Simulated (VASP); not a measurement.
# Where the states of TaS₂ lie

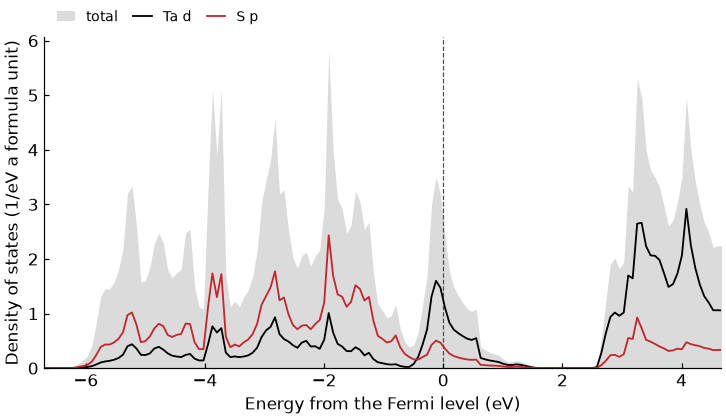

TaS₂ in the hexagonal space group P6₃/mmc, a = 3.296 Å and c = 12.255 Å. A PBEsol calculation by VASP (10 × 10 × 3 k-points). The cell was relaxed with PBEsol. Zero is the Fermi level.

The density of states at the Fermi level is 2.8 per eV and formula unit. Free of electron–phonon enhancement, the electronic heat capacity that goes with it has γ = 6.6 mJ/(mol K²). The filled states reach without a break from zero down to about −6.2 eV and hold 13 electrons a formula unit; taken together they are mainly S p (about 35 %). The uppermost eV alone is a mix of Ta d (35 %) and S p (25 %). The run's other 10 electrons a formula unit lie deeper. Shares are parts of the total, and like the curves by orbital they count only what lies inside spheres round the atoms. The run leaves out spin–orbit coupling, which for Ta splits and shifts bands noticeably.

Cost of the run (VASP, SCF and DOS, PBEsol, TaS2, 6 atoms, k-mesh 10×10×3, cutoff 400 eV): 31 s of wall time on 4 MPI ranks of Intel Xeon Platinum 8488C (Sapphire Rapids), shared host.
